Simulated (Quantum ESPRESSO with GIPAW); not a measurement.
**CaF2: NMR parameters from first principles**

Wanted: NMR shieldings for each site of CaF2.

Main program and level: Quantum ESPRESSO with GIPAW 8.0dev (patched build); DFT, PBEsol, plane-wave PAW (pslibrary 1.0.0 recipes), scalar-relativistic, GIPAW; a patched development version of the program.

### 1. The structure

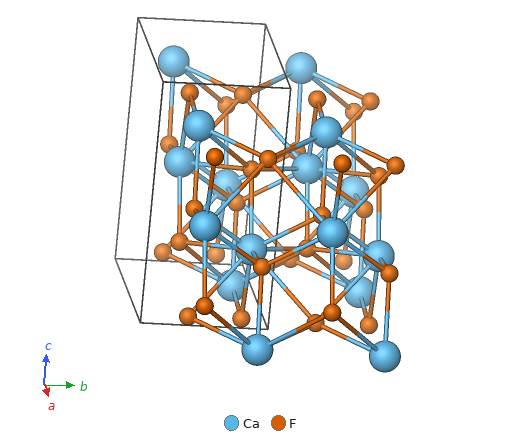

Start, viewed slightly off an axis; calcium blue, fluorine orange. 2×2×1 cells are drawn.

The cell is a computed entry of the Materials Project; it need not be the form that is stable at ambient conditions.

This structure had its atoms relaxed beforehand (DFT, PBEsol, plane-wave PAW (pslibrary 1.0.0 recipes), Quantum ESPRESSO with GIPAW), starting from the database entry, since shieldings follow bond lengths closely.

### 2. The SCF step

GIPAW is a response on top of the ground state, so the wavefunctions come first. Their errors pass straight into the induced current, hence the tight threshold. No empty states are asked for: the response is solved without them. The mesh has a spacing of 0.45 Å⁻¹ at most. The PAW files were made with ld1.x from the pslibrary 1.0.0 recipes, with GIPAW reconstruction switched on (the recipe of F slightly mended, as the packaged one fails to give a sound file).

Contents of run_scf.py:

```python
from ase import Atoms
from ase.calculators.espresso import Espresso, EspressoProfile

atoms = Atoms(
    ['Ca', 'Ca', 'Ca', 'Ca', 'F', 'F', 'F', 'F', 'F', 'F', 'F', 'F'],
    cell=[
        [5.92909833, 0.00000000, 0.00000000],
        [0.00000000, 3.56361707, 0.00000000],
        [0.00000000, 0.00000000, 6.99178186],
    ],
    scaled_positions=[
        [0.24909234, 0.75000000, 0.39156403],
        [0.75090766, 0.25000000, 0.60843597],
        [0.74909234, 0.75000000, 0.10843597],
        [0.25090766, 0.25000000, 0.89156403],
        [0.85853210, 0.25000000, 0.92386357],
        [0.14146790, 0.75000000, 0.07613643],
        [0.35853210, 0.25000000, 0.57613643],
        [0.64146790, 0.75000000, 0.42386357],
        [0.01796705, 0.75000000, 0.66160187],
        [0.98203295, 0.25000000, 0.33839813],
        [0.51796705, 0.75000000, 0.83839813],
        [0.48203295, 0.25000000, 0.16160187],
    ],
    pbc=True,
)
atoms.calc = Espresso(
    profile=EspressoProfile(command='mpirun -np 4 pw.x -nk 4', pseudo_dir='./'),
    pseudopotentials={
        'Ca': 'Ca.pbesol-spn-kjpaw_psl.1.0.0-gipaw.UPF',
        'F': 'F.pbesol-n-kjpaw_psl.1.0.0-gipaw.UPF',
    },
    input_data={
        'control': {'calculation': 'scf', 'prefix': 'x', 'outdir': './tmp/'},
        'system': {'ecutwfc': 55, 'ecutrho': 330, 'nbnd': 48},
        'electrons': {'conv_thr': 1.0e-10, 'mixing_beta': 0.7, 'electron_maxstep': 100},
    },
    kpts=(3, 4, 2),
    koffset=(1, 1, 1),
)
print('energy', atoms.get_potential_energy(), 'eV')
```

ASE writes espresso.pwi from it and starts pw.x, whose log goes to espresso.pwo.

Contents of espresso.pwi:

```
&CONTROL
   calculation      = 'scf'
   outdir           = './tmp/'
   prefix           = 'x'
   pseudo_dir       = './'
/
&SYSTEM
   nbnd             = 48
   ecutwfc          = 55
   ecutrho          = 330
   ntyp             = 2
   nat              = 12
   ibrav            = 0
/
&ELECTRONS
   electron_maxstep = 100
   conv_thr         = 1e-10
   mixing_beta      = 0.7
/
&IONS
/
&CELL
/
&FCP
/
&RISM
/
ATOMIC_SPECIES
Ca 40.078 Ca.pbesol-spn-kjpaw_psl.1.0.0-gipaw.UPF
F 18.998403163 F.pbesol-n-kjpaw_psl.1.0.0-gipaw.UPF

K_POINTS automatic
3 4 2  1 1 1

CELL_PARAMETERS angstrom
5.92909833000000 0.00000000000000 0.00000000000000
0.00000000000000 3.56361707000000 0.00000000000000
0.00000000000000 0.00000000000000 6.99178186000000

ATOMIC_POSITIONS angstrom
Ca 1.4768929771 2.6727128025 2.7377302820  
Ca 4.4522053529 0.8909042675 4.2540515780  
Ca 4.4414421421 2.6727128025 0.7581606480  
Ca 1.4876561879 0.8909042675 6.2336212120  
F 5.0903212404 0.8909042675 6.4594525498  
F 0.8387770896 2.6727128025 0.5323293102  
F 2.1257720754 0.8909042675 4.0282202402  
F 3.8033262546 2.6727128025 2.9635616198  
F 0.1065284062 2.6727128025 4.6257759532  
F 5.8225699238 0.8909042675 2.3660059068  
F 3.0710775712 2.6727128025 5.8618968368  
F 2.8580207588 0.8909042675 1.1298850232
```

Run with:

```bash
$ python run_scf.py
```

The program printed:

```text
Warning: card &CELL ignored
Warning: card &FCP ignored
Warning: card &RISM ignored

     using ibrav=0 with symmetry is DISCOURAGED, use correct ibrav instead

     bravais-lattice index     =            0
     lattice parameter (alat)  =      11.2044  a.u.
     unit-cell volume          =     996.9288 (a.u.)^3
     number of atoms/cell      =           12
     number of atomic types    =            2
     number of electrons       =        96.00
     number of Kohn-Sham states=           48
     kinetic-energy cutoff     =      55.0000  Ry
     charge density cutoff     =     330.0000  Ry
     scf convergence threshold =      1.0E-10
     mixing beta               =       0.7000
     number of iterations used =            8  plain     mixing
     Exchange-correlation= SLA-PW-PSX-PSC
                           (   1   4  10   8   0   0   0)
[...]
Ca               10.00    40.07800     Ca( 1.00)
     F                 7.00    18.99840     F ( 1.00)

      8 Sym. Ops., with inversion, found ( 6 have fractional translation)
[...]
number of k points=     4
[...]
Dense  grid:   100951 G-vectors     FFT dimensions: (  72,  40,  80)

     Smooth grid:    54933 G-vectors     FFT dimensions: (  54,  32,  64)

     Check: negative core charge=   -0.000003

     Initial potential from superposition of free atoms

     starting charge      95.9816, renormalised to      96.0000
     Starting wfcs are   64 randomized atomic wfcs

     Self-consistent Calculation

     iteration #  1     ecut=    55.00 Ry     beta= 0.70
     Davidson diagonalization with overlap
     ethr =  1.00E-02,  avg # of iterations =  1.0

     total energy              =    -998.40079568 Ry
     estimated scf accuracy    <       1.48987773 Ry

     iteration #  2     ecut=    55.00 Ry     beta= 0.70
     Davidson diagonalization with overlap
     ethr =  1.55E-03,  avg # of iterations =  6.8

     total energy              =    -999.10346456 Ry
     estimated scf accuracy    <       1.93819013 Ry

     iteration #  3     ecut=    55.00 Ry     beta= 0.70
     Davidson diagonalization with overlap
     ethr =  1.55E-03,  avg # of iterations =  2.0

     total energy              =    -999.28979762 Ry
     estimated scf accuracy    <       0.14932340 Ry

[...]
total energy              =    -999.46221831 Ry
[...]
iteration # 17     ecut=    55.00 Ry     beta= 0.70
     Davidson diagonalization with overlap
     ethr =  3.29E-13,  avg # of iterations =  5.5

     total energy              =    -999.46221831 Ry
     estimated scf accuracy    <          1.8E-10 Ry

     iteration # 18     ecut=    55.00 Ry     beta= 0.70
     Davidson diagonalization with overlap
     ethr =  1.88E-13,  avg # of iterations =  2.5

     End of self-consistent calculation
     [one-electron energies left out]

!    total energy              =    -999.46221831 Ry
     total all-electron energy =     -7032.112933 Ry
     estimated scf accuracy    <          9.0E-12 Ry

     The total energy is the sum of the following terms:
     one-electron contribution =    -210.36404201 Ry
     hartree contribution      =     163.12491886 Ry
     xc contribution           =    -124.41570080 Ry
     ewald contribution        =    -508.51488329 Ry
     one-center paw contrib.   =    -319.29251107 Ry

     convergence has been achieved in  18 iterations
[...]
JOB DONE.
```

Wall time 36 s (4 MPI ranks of Arm Neoverse V1, shared host); peak memory 0.82 GiB.

It converged in 18 cycles to an estimated accuracy of 9e-12 Ry, on 4 irreducible k-points.

[end of part 1 of 2]

[Banner, clock, file and message-heading lines were taken out of the pw.x and gipaw.x logs.]

[Logs are printed without paths, hosts, clocks, repeated set-up lines and the standing remarks that a program may print on its own settings, such as how far it seeks lower states.]

[Hosts, paths, dates, database ids (printed as entryN), source tags and the programs' standing remarks are cut or masked in the printed files.]

[Where no reference line passes its bar on scatter, no shift is given, so a measured shift of this compound may stand uncompared.]
